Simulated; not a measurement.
# P on the Ge site in Ge₃N₄: how the atoms around it move

P on the Ge site in Ge₃N₄, a crystal with space group P6₃/m: charge state +1, in a supercell of 56 atoms. The atoms were relaxed with PBEsol.

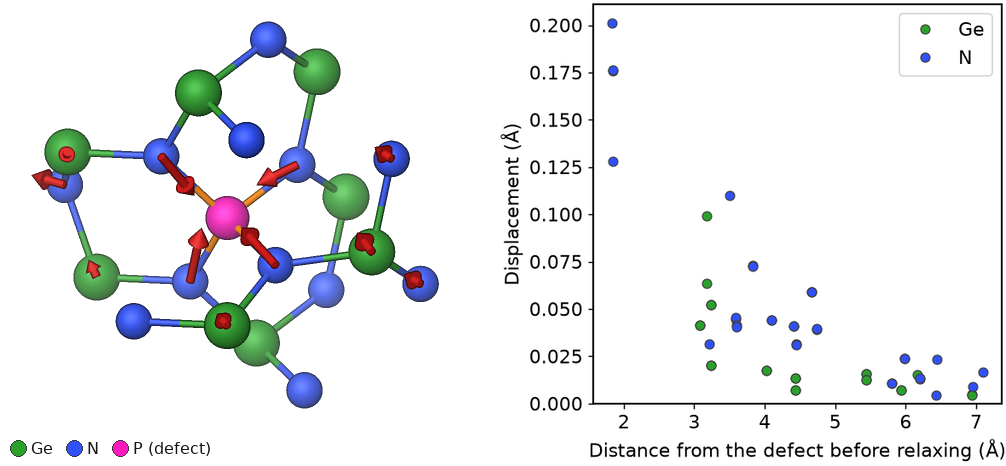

Left: the surroundings of the defect before relaxing, with arrows 7 times as long as the displacements. Right: how far each other atom moves.

The nearest neighbours of the P atom are four N. Their distance from it shrinks from 1.84 to 1.68 Å on average. The largest displacement of another atom is 0.20 Å; beyond 4.0 Å, half the shortest distance between a defect and its periodic image, no atom moves by more than 0.06 Å.

Run time: 65 s on 4 threads of Arm Neoverse V2, shared host (relaxation of atoms, PBEsol, Ge23PN32, 56 atoms, charge +1, k-mesh 1×1×1, cutoff 420 eV).
